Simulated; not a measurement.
# ZrZn: substituted relatives

Aim: put other elements on the sites of ZrZn (Zn → Hg, Zr → Hf; Zn → Ca; Zr → Hf), relax each crystal within the symmetry of the start, and see how size, gap and stability follow.

Program: an electronic-structure code. Level of theory: DFT PBEsol, scalar-relativistic, plane waves, PAW. These are calculated values, not measurements.

1 further run of the same task is left out (set aside as unsound or not needed). Runs told in other sessions of the task aren't counted.

## Step 1: The structure to begin with

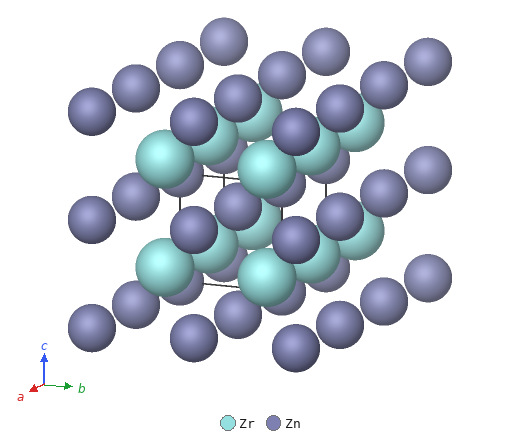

The starting structure, seen slightly off an axis (zirconium light teal, zinc blue). 3×2×2 cells are drawn. Atoms on the faces are drawn again on the opposite ones.

Coordinates:

```cif
data_structure
_symmetry_space_group_name_H-M 'Pm-3m'
_symmetry_Int_Tables_number 221
_cell_length_a 3.2923
_cell_length_b 3.2923
_cell_length_c 3.2923
_cell_angle_alpha 90.000
_cell_angle_beta 90.000
_cell_angle_gamma 90.000
_cell_volume 35.69
loop_
_atom_site_label
_atom_site_type_symbol
_atom_site_symmetry_multiplicity
_atom_site_Wyckoff_symbol
_atom_site_fract_x
_atom_site_fract_y
_atom_site_fract_z
_atom_site_occupancy
Zr1 Zr 1 b 0.50000 0.50000 0.50000 1
Zn1 Zn 1 a 0.00000 0.00000 0.00000 1
```

This cell was relaxed beforehand with the same method: volume 17.84 Å³/atom, gap on the mesh none (metal).

## Step 2: Swap Zn → Hg, Zr → Hf

The start of HfHg: fractional positions of relaxed ZrZn, cell scaled by 1.023, a guess from tabulated radii.

## Step 3: Quick check of gap, pressure and forces (HfHg)

Input file input.yaml:

```yaml
crystal:
  lattice:
    - [3.3680247195, 0.0, 0.0]
    - [0.0, 3.3680247195, 0.0]
    - [0.0, 0.0, 3.3680247195]
  atoms:
    - { symbol: Hf, position: [0.5, 0.5, 0.5] }
    - { symbol: Hg, position: [0.0, 0.0, 0.0] }
basis:
  ecutwfc: 420
kpoints:
  mp_grid: { grid: [6, 6, 6] }
hamiltonian:
  xc: pbesol
scf:
  occupations: { method: gaussian, width: 0.1 }
output:
  forces: true
  stress: true
  eigenvalues: true
```

Command:

```sh
dft run input.yaml --threads 1 --pin off --max-ram 2560MiB --backend cpu --events-out ev --progress --plain --runs-dir out
```

Standard output, cut to the lines that bear on the results:

```text
Warning: RAYON_NUM_THREADS=1 ignored (pool sized by the plan → 1); use --threads N
[...]
Pseudopotentials: kind: paw
Pseudopotential: Hf, paw, valence charge 26, recommended cutoff 420 eV (normal), Hf.paw
Pseudopotential: Hg, paw, valence charge 20, recommended cutoff 420 eV (normal), Hg.paw
Functional definition: PBEsol
[...]
Crystal: 2 atoms, lattice volume = 38.205 Å³
Basis set: ecut = 420 eV, 739 PW (Γ), exchange–correlation on 48×48×48 points (8 copies of the dense FFT grid, shifted against one another)
Bands: 28, of which v1, the nominal top of the filled ones, is band 23 counted from 1 (22 counted from 0)
Symmetry: 48 space group operations
Space group: Pm-3m (ITA 221), of the structure as read, at distance tolerance 3.4e-5 Å
[...]
SCF iter   6: F=-29266.215482 eV  HF=-29266.215482 eV  |F-HF|=4.10e-8  |Δ(HF+E_count)|=   6.55e-8  Δρ=9.96e-6  dr2=2.75e-8  ethr=2.17e-10  ⟨swp⟩=7.2  Hψ=2438  notcnv=0
[...]
SCF converged after 6 iterations
Free energy (F): -29266.215482 eV
[...]
E sigma→0 (E₀):  -29266.214366 eV
Entropy (-TS):   -0.002232 eV (-1.116 meV/atom)
Fermi energy:    21.648771 eV
[...]
--- Forces (eV/Å), atoms counted from 1 ---
  atom   1  Hf     0.00000000    -0.00000000    -0.00000000
  atom   2  Hg    -0.00000000     0.00000000     0.00000000
[...]
--- Stress (GPa, compression-positive) ---
        9.080616       0.000000       0.000000
        0.000000       9.080616       0.000000
        0.000000      -0.000000       9.080616
  P = ⅓ Tr σ = 9.0806 GPa (90.806 kbar)
--- Band table (eV; the first three rows and the last of 20) ---
[... band rows left out ...]
[...]
```

Wall time 1.8 s (1 thread of Arm Neoverse V1, shared host); peak memory 0.3 GiB.

From the probe: pressure 9.1 GPa, largest force 0.00 eV/Å, gap on this mesh none (metal). With stress or forces this large, a rough relaxation on a coarse mesh goes ahead of the careful one.

## Step 4: Rough relaxation on the coarse mesh (HfHg)

input.yaml: that of step 3 with these lines changed.

```diff
@@ -20 +20,6 @@
   eigenvalues: true
+relax:
+  adjacent_minimum: "off"
+  f_tol: 0.05
+  max_steps: 60
+  cell: { stress_tol: 0.5 }
```

Command:

```sh
dft run input.yaml --threads 1 --pin off --max-ram 2560MiB --backend cpu --events-out ev --progress --plain --runs-dir out
```

Standard output:

```text
Warning: RAYON_NUM_THREADS=1 ignored (pool sized by the plan → 1); use --threads N
Engine: dft, aarch64-unknown-linux-gnu
Pseudopotentials: kind: paw
Pseudopotential: Hf, paw, valence charge 26, recommended cutoff 420 eV (normal), Hf.paw
Pseudopotential: Hg, paw, valence charge 20, recommended cutoff 420 eV (normal), Hg.paw
Functional definition: PBEsol
  exchange = pbesol_x
  correlation = pbesol_c
Crystal: 2 atoms, lattice volume = 38.205 Å³
Basis set: ecut = 420 eV, 739 PW (Γ), exchange–correlation on 48×48×48 points (8 copies of the dense FFT grid, shifted against one another)
Bands: 28, of which v1, the nominal top of the filled ones, is band 23 counted from 1 (22 counted from 0)
Symmetry: 48 space group operations
Space group: Pm-3m (ITA 221), of the structure as read, at distance tolerance 3.4e-5 Å
k-points: 20 of 216
Non-local potential: Hf, projectors of the file, l = 0: 3, l = 1: 2, l = 2: 2, l = 3: 3
Non-local potential: Hg, projectors of the file, l = 0: 3, l = 1: 2, l = 2: 2, l = 3: 1
PAW form: soft (Blöchl's): semilocal exchange-correlation on the pseudo side does not see the compensation charge
PAW frozen core: Hf, regenerated for the run's functional, and the local potential with it (the file was generated under x = pbe(κ = 0.804, μ = 0.2195149727645171), c = pbe(β = 0.06672455060314922))
PAW frozen core: Hg, regenerated for the run's functional, and the local potential with it (the file was generated under x = pbe(κ = 0.804, μ = 0.2195149727645171), c = pbe(β = 0.06672455060314922))
PAW one-centre angular grid: Hf, 590 points (default); XC on 64 Gauss nodes
PAW one-centre angular grid: Hg, 590 points (default); XC on 64 Gauss nodes
Initial density: superposition of atomic densities (neutral atoms: chi_scale 0, normalization atom), corrected by the library's trained network
Initial wavefunctions: pseudopotential atomic-orbital guess
Functional: x = pbesol(κ = 0.804, μ = 0.12345679012345678), c = pbesol(β = 0.046)
SCF iter   1: F=—  HF=-29266.215635 eV  |F-HF|=—  |Δ(HF+E_count)|=         —  Δρ=3.68e-3  dr2=4.07e-3  ethr=1.77e-3  ⟨swp⟩=4.8  Hψ=1930  notcnv=0
preconditioner: auto → Resta (q_TF=auto, 2.814 Å⁻¹)  ε∞=5.9  [insulator: Δε(μ)=0.199 eV  Ē_g=16.219 eV  σ=0.100 eV  W_gap=0.81  n_scr=18 (ndim 8)  ℏωp=36.0 eV  f_vac=0.000  D(μ)=0.49/eV (n_scr^D=0)  ε∞_Penn≈5.9]
SCF iter   2: F=—  HF=-29266.215533 eV  |F-HF|=—  |Δ(HF+E_count)|=   1.02e-4  Δρ=1.87e-3  dr2=8.37e-4  ethr=8.84e-6  ⟨swp⟩=2.0  Hψ=867  notcnv=0
SCF iter   3: F=—  HF=-29266.215478 eV  |F-HF|=—  |Δ(HF+E_count)|=   5.54e-5  Δρ=5.46e-4  dr2=7.26e-5  ethr=1.82e-6  ⟨swp⟩=2.1  Hψ=663  notcnv=0  defer=2
SCF iter   4: F=—  HF=-29266.215496 eV  |F-HF|=—  |Δ(HF+E_count)|=   1.83e-5  Δρ=1.56e-4  dr2=7.42e-6  ethr=1.58e-7  ⟨swp⟩=2.1  Hψ=905  notcnv=0  defer=2
SCF iter   5: F=—  HF=-29266.215482 eV  |F-HF|=—  |Δ(HF+E_count)|=   1.38e-5  Δρ=6.98e-5  dr2=8.23e-7  ethr=1.61e-8  ⟨swp⟩=2.1  Hψ=946  notcnv=0  defer=2
SCF iter   6: F=-29266.215482 eV  HF=-29266.215482 eV  |F-HF|=4.10e-8  |Δ(HF+E_count)|=   6.55e-8  Δρ=9.96e-6  dr2=2.75e-8  ethr=2.17e-10  ⟨swp⟩=7.2  Hψ=2438  notcnv=0
SCF 1 converged in 6 iterations: F = -29266.215482 eV  dr2 = 2.75e-8
relax step   1: F+E_penalty+E_count = -29266.21548235 eV  Δ(F+E_penalty+E_count) = +0.000e0 eV  max|allowed force component| = 3.826e-29 eV/Å  Δτ_max = 0.0000 Å  P = +9.081 GPa  Ω = 38.205 Å³  (6 SCF iters, dr2 threshold 1.00e-7 eV, accepted)
Crystal: 2 atoms, lattice volume = 44.070 Å³
Basis set: ecut = 420 eV, 847 PW (Γ), exchange–correlation on 48×48×48 points (8 copies of the dense FFT grid, shifted against one another)
Initial density: handed on by an earlier stage of this run
Initial wavefunctions: those handed on with the density
iter 1 solved again at ethr=9.60e-4 eV; its pass at ethr=3.10e-3 eV (dr2=4.41e-1 eV) is discarded
SCF iter   1: F=—  HF=-29266.312337 eV  |F-HF|=—  |Δ(HF+E_count)|=         —  Δρ=2.10e-2  dr2=4.42e-1  ethr=9.60e-4  ⟨swp⟩=1.0  Hψ=3237  notcnv=0
preconditioner: auto → Resta (q_TF=auto, 2.748 Å⁻¹)  ε∞=5.5  [insulator: Δε(μ)=0.366 eV  Ē_g=15.783 eV  σ=0.100 eV  W_gap=0.82  n_scr=18 (ndim 8)  ℏωp=33.6 eV  f_vac=0.000  D(μ)=0.91/eV (n_scr^D=6)  ε∞_Penn≈5.5]
SCF iter   2: F=—  HF=-29266.193772 eV  |F-HF|=—  |Δ(HF+E_count)|=   1.19e-1  Δρ=7.78e-3  dr2=5.74e-2  ethr=9.60e-4  ⟨swp⟩=2.1  Hψ=819  notcnv=0
SCF iter   3: F=—  HF=-29266.175557 eV  |F-HF|=—  |Δ(HF+E_count)|=   1.82e-2  Δρ=2.99e-3  dr2=4.49e-3  ethr=1.25e-4  ⟨swp⟩=2.0  Hψ=925  notcnv=0
SCF iter   4: F=—  HF=-29266.173229 eV  |F-HF|=—  |Δ(HF+E_count)|=   2.33e-3  Δρ=1.68e-3  dr2=7.28e-4  ethr=9.77e-6  ⟨swp⟩=2.0  Hψ=964  notcnv=0
SCF iter   5: F=—  HF=-29266.173102 eV  |F-HF|=—  |Δ(HF+E_count)|=   1.27e-4  Δρ=4.81e-4  dr2=6.57e-5  ethr=1.58e-6  ⟨swp⟩=2.2  Hψ=947  notcnv=0
SCF iter   6: F=—  HF=-29266.173090 eV  |F-HF|=—  |Δ(HF+E_count)|=   1.19e-5  Δρ=5.64e-5  dr2=1.38e-6  ethr=1.43e-7  ⟨swp⟩=2.4  Hψ=1009  notcnv=0
SCF iter   7: F=—  HF=-29266.173090 eV  |F-HF|=—  |Δ(HF+E_count)|=   1.08e-7  Δρ=1.26e-5  dr2=4.92e-8  ethr=4.35e-10  ⟨swp⟩=8.9  Hψ=2871  notcnv=0
SCF iter   8: F=-29266.173090 eV  HF=-29266.173090 eV  |F-HF|=6.58e-10  |Δ(HF+E_count)|=   5.27e-8  Δρ=1.84e-6  dr2=9.41e-10  ethr=1.07e-10  ⟨swp⟩=4.2  Hψ=2029  notcnv=0
SCF 2 converged in 8 iterations: F = -29266.173090 eV  dr2 = 9.41e-10
relax step   2: F+E_penalty+E_count = -29266.17308984 eV  Δ(F+E_penalty+E_count) = +4.239e-2 eV  max|allowed force component| = 1.341e-29 eV/Å  Δτ_max = 0.0000 Å  P = -8.812 GPa  Ω = 44.070 Å³  energy of the carried Pulay correction = -1.626e-3 eV  (8 SCF iters, dr2 threshold 2.00e-7 eV, rejected (line search))
Crystal: 2 atoms, lattice volume = 40.972 Å³
Basis set: ecut = 420 eV, 799 PW (Γ), exchange–correlation on 48×48×48 points (8 copies of the dense FFT grid, shifted against one another)
iter 1 solved again at ethr=2.16e-4 eV; its pass at ethr=3.10e-3 eV (dr2=9.95e-2 eV) is discarded
SCF iter   1: F=—  HF=-29266.306976 eV  |F-HF|=—  |Δ(HF+E_count)|=         —  Δρ=1.08e-2  dr2=9.97e-2  ethr=2.16e-4  ⟨swp⟩=1.6  Hψ=2693  notcnv=0
preconditioner: auto → Resta (q_TF=auto, 2.781 Å⁻¹)  ε∞=5.8  [insulator: Δε(μ)=0.174 eV  Ē_g=15.926 eV  σ=0.100 eV  W_gap=0.77  n_scr=18 (ndim 8)  ℏωp=34.8 eV  f_vac=0.000  D(μ)=0.67/eV (n_scr^D=0)  ε∞_Penn≈5.8]
SCF iter   2: F=—  HF=-29266.280362 eV  |F-HF|=—  |Δ(HF+E_count)|=   2.66e-2  Δρ=3.71e-3  dr2=1.13e-2  ethr=2.16e-4  ⟨swp⟩=2.0  Hψ=799  notcnv=0
SCF iter   3: F=—  HF=-29266.276652 eV  |F-HF|=—  |Δ(HF+E_count)|=   3.71e-3  Δρ=1.37e-3  dr2=8.50e-4  ethr=2.45e-5  ⟨swp⟩=2.0  Hψ=921  notcnv=0
SCF iter   4: F=—  HF=-29266.276570 eV  |F-HF|=—  |Δ(HF+E_count)|=   8.25e-5  Δρ=6.55e-4  dr2=1.04e-4  ethr=1.85e-6  ⟨swp⟩=2.0  Hψ=966  notcnv=0  defer=1
SCF iter   5: F=—  HF=-29266.276456 eV  |F-HF|=—  |Δ(HF+E_count)|=   1.13e-4  Δρ=1.62e-4  dr2=6.40e-6  ethr=2.27e-7  ⟨swp⟩=2.0  Hψ=916  notcnv=0  defer=1
SCF iter   6: F=—  HF=-29266.276464 eV  |F-HF|=—  |Δ(HF+E_count)|=   8.31e-6  Δρ=4.30e-5  dr2=1.14e-6  ethr=1.39e-8  ⟨swp⟩=2.0  Hψ=1008  notcnv=0  defer=1
SCF iter   7: F=—  HF=-29266.276454 eV  |F-HF|=—  |Δ(HF+E_count)|=   1.02e-5  Δρ=5.94e-6  dr2=8.02e-9  ethr=2.47e-9  ⟨swp⟩=2.0  Hψ=921  notcnv=0  defer=1
SCF iter   8: F=-29266.276454 eV  HF=-29266.276454 eV  |F-HF|=5.31e-10  |Δ(HF+E_count)|=   5.71e-9  Δρ=1.16e-6  dr2=5.57e-10  ethr=4.35e-12  ⟨swp⟩=7.8  Hψ=2552  notcnv=0
SCF 3 converged in 8 iterations: F = -29266.276454 eV  dr2 = 5.57e-10
relax step   3: F+E_penalty+E_count = -29266.27645415 eV  Δ(F+E_penalty+E_count) = -6.097e-2 eV  max|allowed force component| = 3.024e-30 eV/Å  Δτ_max = 0.0000 Å  P = -1.242 GPa  Ω = 40.972 Å³  energy of the carried Pulay correction = -7.972e-4 eV  (8 SCF iters, accepted)
Crystal: 2 atoms, lattice volume = 40.618 Å³
Basis set: ecut = 420 eV, 751 PW (Γ), exchange–correlation on 48×48×48 points (8 copies of the dense FFT grid, shifted against one another)
iter 1 solved again at ethr=2.81e-6 eV; its pass at ethr=3.10e-3 eV (dr2=1.29e-3 eV) is discarded
SCF iter   1: F=—  HF=-29266.278534 eV  |F-HF|=—  |Δ(HF+E_count)|=         —  Δρ=1.31e-3  dr2=1.48e-3  ethr=2.81e-6  ⟨swp⟩=2.0  Hψ=2527  notcnv=0
preconditioner: auto → Resta (q_TF=auto, 2.785 Å⁻¹)  ε∞=5.8  [insulator: Δε(μ)=0.179 eV  Ē_g=15.988 eV  σ=0.100 eV  W_gap=0.80  n_scr=18 (ndim 8)  ℏωp=35.0 eV  f_vac=0.000  D(μ)=0.50/eV (n_scr^D=0)  ε∞_Penn≈5.8]
SCF iter   2: F=—  HF=-29266.278139 eV  |F-HF|=—  |Δ(HF+E_count)|=   3.95e-4  Δρ=4.66e-4  dr2=1.85e-4  ethr=2.81e-6  ⟨swp⟩=2.0  Hψ=707  notcnv=0
SCF iter   3: F=—  HF=-29266.278098 eV  |F-HF|=—  |Δ(HF+E_count)|=   4.07e-5  Δρ=1.90e-4  dr2=1.45e-5  ethr=4.01e-7  ⟨swp⟩=2.0  Hψ=861  notcnv=0
SCF iter   4: F=—  HF=-29266.278093 eV  |F-HF|=—  |Δ(HF+E_count)|=   5.03e-6  Δρ=9.28e-5  dr2=2.05e-6  ethr=3.14e-8  ⟨swp⟩=2.0  Hψ=941  notcnv=0
SCF iter   5: F=—  HF=-29266.278092 eV  |F-HF|=—  |Δ(HF+E_count)|=   9.93e-7  Δρ=2.81e-5  dr2=2.08e-7  ethr=4.46e-9  ⟨swp⟩=2.3  Hψ=970  notcnv=0
SCF iter   6: F=-29266.278092 eV  HF=-29266.278092 eV  |F-HF|=3.60e-9  |Δ(HF+E_count)|=   3.03e-8  Δρ=4.90e-6  dr2=6.87e-9  ethr=4.35e-10  ⟨swp⟩=4.6  Hψ=2189  notcnv=0
SCF 4 converged in 6 iterations: F = -29266.278092 eV  dr2 = 6.87e-9
relax step   4: F+E_penalty+E_count = -29266.27809190 eV  Δ(F+E_penalty+E_count) = -1.638e-3 eV  max|allowed force component| = 3.714e-30 eV/Å  Δτ_max = 0.0000 Å  P = -0.142 GPa  Ω = 40.618 Å³  energy of the carried Pulay correction = -6.983e-4 eV  (6 SCF iters, dr2 threshold 2.00e-7 eV, accepted)
Initial wavefunctions: pseudopotential atomic-orbital guess (no wavefunctions were taken with the density)
iter 1 solved again at ethr=7.49e-9 eV; its pass at ethr=3.10e-3 eV (dr2=3.44e-6 eV) is discarded
SCF iter   1: F=—  HF=-29266.278686 eV  |F-HF|=—  |Δ(HF+E_count)|=         —  Δρ=3.46e-4  dr2=1.64e-6  ethr=7.49e-9  ⟨swp⟩=3.5  Hψ=3709  notcnv=0
preconditioner: auto → Resta (q_TF=auto, 2.785 Å⁻¹)  ε∞=5.8  [insulator: Δε(μ)=0.178 eV  Ē_g=15.992 eV  σ=0.100 eV  W_gap=0.79  n_scr=18 (ndim 8)  ℏωp=35.0 eV  f_vac=0.000  D(μ)=0.49/eV (n_scr^D=0)  ε∞_Penn≈5.8]
SCF iter   2: F=—  HF=-29266.278721 eV  |F-HF|=—  |Δ(HF+E_count)|=   3.52e-5  Δρ=1.77e-4  dr2=6.13e-7  ethr=3.56e-9  ⟨swp⟩=2.3  Hψ=980  notcnv=0
SCF iter   3: F=—  HF=-29266.278724 eV  |F-HF|=—  |Δ(HF+E_count)|=   2.42e-6  Δρ=9.44e-5  dr2=1.33e-7  ethr=1.33e-9  ⟨swp⟩=2.0  Hψ=892  notcnv=0
SCF iter   4: F=—  HF=-29266.278725 eV  |F-HF|=—  |Δ(HF+E_count)|=   9.61e-7  Δρ=2.08e-5  dr2=7.72e-9  ethr=2.90e-10  ⟨swp⟩=2.1  Hψ=799  notcnv=0
SCF iter   5: F=-29266.278725 eV  HF=-29266.278725 eV  |F-HF|=5.60e-10  |Δ(HF+E_count)|=   4.82e-8  Δρ=2.17e-6  dr2=1.69e-10  ethr=4.35e-12  ⟨swp⟩=4.7  Hψ=2098  notcnv=0
SCF 5 converged in 5 iterations: F = -29266.278725 eV  dr2 = 1.69e-10
relax step   5: F+E_penalty+E_count = -29266.27872493 eV  Δ(F+E_penalty+E_count) = -6.330e-4 eV  max|allowed force component| = 6.048e-30 eV/Å  Δτ_max = 0.0000 Å  P = -0.148 GPa  Ω = 40.618 Å³  stress off target by 1.48e-1 GPa  SCF on the basis re-selected at this cell (its energy is not comparable with the rows above)  (5 SCF iters)
basis re-selected at this cell: Δ(F+E_penalty+E_count) = -6.330e-4 eV, ΔP = -0.006 GPa vs the last step (what re-selecting the basis moved, of the pressure what is left beyond the Pulay correction that the steps carried, after the strain that the cell walked since its last selection, with what the two solves' SCF thresholds leave and, on support functions, any second-order correction that the steps lacked; it is no measure of the basis error at this ecutwfc). This SCF's stress stands 1.48e-1 GPa from its target on what of the cell is left free (relax.cell.stress_tol is 5.00e-1 GPa) and its largest allowed force component is 6.05e-30 eV/Å (relax.f_tol is 5.00e-2 eV/Å): within both
SCF converged after 5 iterations
Free energy (F): -29266.278725 eV
Harris-Foulkes:  -29266.278725 eV  (|F-HF|=5.60e-10)
Internal energy: -29266.276298 eV  (E = F + TS)
E sigma→0 (E₀):  -29266.277511 eV
Entropy (-TS):   -0.002427 eV (-1.213 meV/atom)
Fermi energy:    20.199448 eV
--- Per-component energies (eV) ---
  E_band       = -263.529817
  E_kinetic    = 1027.632661
  E_local      = -7153.094870  (includes V_loc(G=0)·N_el)
  E_nonlocal   = -1166.927516
  E_hartree    = 3287.712642
  E_xc         = -517.909211
  E_vxc        = -529.487164  (∫ρ·V_xc dr)
  E_paw        = -16604.059359  (= ΣΔE_a)
  E_vpaw       = 982.920542  (= ΣTr[D̂ρ^β])
  E_aug_tail   = 0.000827  (compensation charges beyond the density's cutoff)
  E_ewald      = -8141.211215
  E_core_change = 1.579743  (= ΣΔE_core)
  E_smearing   = -0.002427  (= −TS)
  E_closure    = -0.000000  (closes the sum)
  Σ components = -29266.278725   (vs F -29266.278725, Δ=0.00e0)
--- Forces (eV/Å), atoms counted from 1 ---
  atom   1  Hf    -0.00000000     0.00000000     0.00000000
  atom   2  Hg    -0.00000000     0.00000000     0.00000000
  max |Σ_I F_I| component: 1.31e-29 eV/Å
--- Stress (GPa, compression-positive) ---
       -0.147944       0.000000       0.000000
       -0.000000      -0.147944      -0.000000
       -0.000000      -0.000000      -0.147944
  P = ⅓ Tr σ = -0.1479 GPa (-1.479 kbar)
--- Band table (eV; the first three rows and the last of 20) ---
  k-point 0: bands = ["-95.4653", "-43.8197", "-43.8197", "-43.8197", "-42.1342", "-10.7008", "-10.7008", "-10.7008", "7.8832", "7.8893", "7.8893", "7.8893", "7.9096", "7.9096", "7.9096", "10.5955", "11.8799", "11.8799", "12.8377", "12.8377", "12.8377", "20.0984", "20.0984", "23.9724", "23.9724", "23.9724", "25.2427", "25.2427"]
  k-point 1: bands = ["-95.4653", "-43.8221", "-43.8196", "-43.8196", "-42.1321", "-10.7538", "-10.6974", "-10.6974", "7.8796", "7.8850", "7.8907", "7.8907", "7.9032", "7.9104", "7.9104", "11.0663", "11.9568", "12.0890", "12.7941", "12.7941", "12.8735", "19.8443", "19.9426", "22.5184", "22.5184", "23.6877", "23.8520", "27.1921"]
  k-point 2: bands = ["-95.4652", "-43.8267", "-43.8193", "-43.8193", "-42.1277", "-10.8582", "-10.6907", "-10.6907", "7.8726", "7.8766", "7.8911", "7.8918", "7.8918", "7.9138", "7.9138", "12.0184", "12.1183", "12.7103", "12.7103", "12.9458", "12.9464", "17.7989", "19.6221", "21.2508", "21.2508", "23.6148", "23.8586", "29.9954"]
  k-point 19: bands = ["-95.4650", "-43.8262", "-43.8262", "-43.8262", "-42.1143", "-10.8612", "-10.8612", "-10.8612", "7.8607", "7.9002", "7.9002", "7.9002", "7.9044", "7.9044", "7.9044", "12.2619", "12.2619", "12.2619", "13.4920", "13.4920", "17.5093", "17.5093", "17.5093", "19.2070", "25.1734", "25.1734", "26.1316", "26.1316"]
--- Relaxed structure (4 steps of the walk, 3 accepted, 1 SCFs on fresh bases) ---
  F+E_penalty+E_count = -29266.27872493 eV   max|allowed force component| = 6.048e-30 eV/Å   (the final SCF, on the basis selected at the relaxed cell)
  cell:  # Å, volume = 40.6185 Å³
    - [3.4374883336167654, -7.703719777548943e-34, 4.49383653690355e-34]
    - [-5.7777898331617076e-34, 3.4374883336167654, 0.0]
    - [4.49383653690355e-34, 0.0, 3.4374883336167654]
  atoms:
    - { symbol: Hf, position: [0.5, 0.5, 0.5] }
    - { symbol: Hg, position: [-1.191836925272444e-47, -2.4378482562390898e-48, -2.7087202847100998e-48] }
```

Wall time 9 s (1 thread of Arm Neoverse V1, shared host); peak memory 0.32 GiB.

Step by step:

```
step  energy from step 1 (eV/cell)  largest force component (eV/Å)  pressure (GPa)  volume (Å³)
   1                        0.0000                          0.0000            9.08        38.21
   2                        0.0424                          0.0000           -8.81        44.07
   3                       -0.0610                          0.0000           -1.24        40.97
   4                       -0.0626                          0.0000           -0.14        40.62
   5                       -0.0632                          0.0000           -0.15        40.62
```

Step 1 is the start. Step 5 repeats the geometry before it on a plane-wave basis chosen anew for that cell, so its energy need not be comparable with the rows above. Step 2 was tried and not accepted.

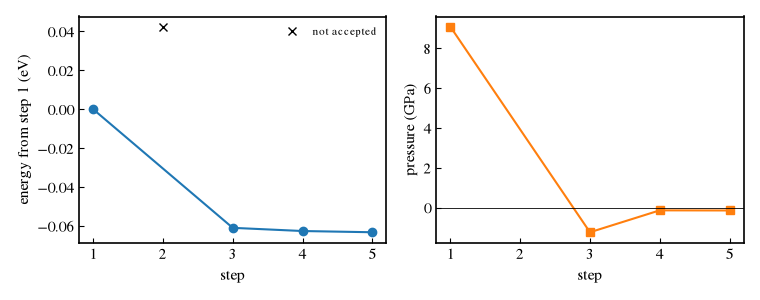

Energy and pressure along the relaxation.

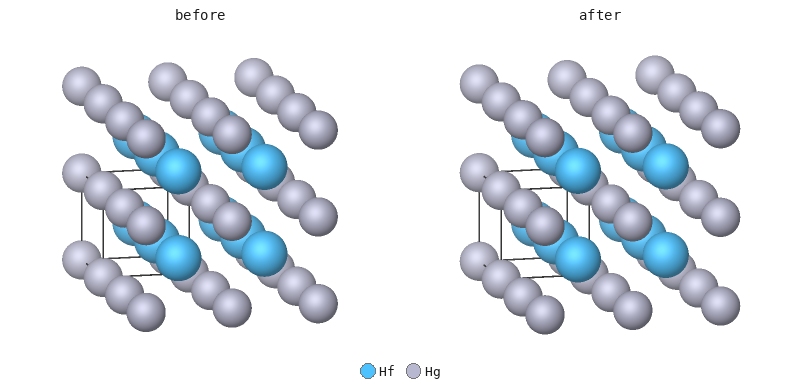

Before and after, at one scale. The change is too small to see at this scale.

|  | before | after | change |
| --- | --- | --- | --- |
| a (Å) | 3.368 | 3.437 | +2.1 % |
| b (Å) | 3.368 | 3.437 | +2.1 % |
| c (Å) | 3.368 | 3.437 | +2.1 % |
| volume (Å³/atom) | 19.10 | 20.31 | +6.3 % |
| shortest distance (Å) | 2.917 | 2.977 | +2.1 % |
| space group (0.01 Å) | Pm-3m | Pm-3m | same |

The run keeps the 48 symmetry operations of the start, so it could not have lowered the symmetry.

[end of part 1 of 3]
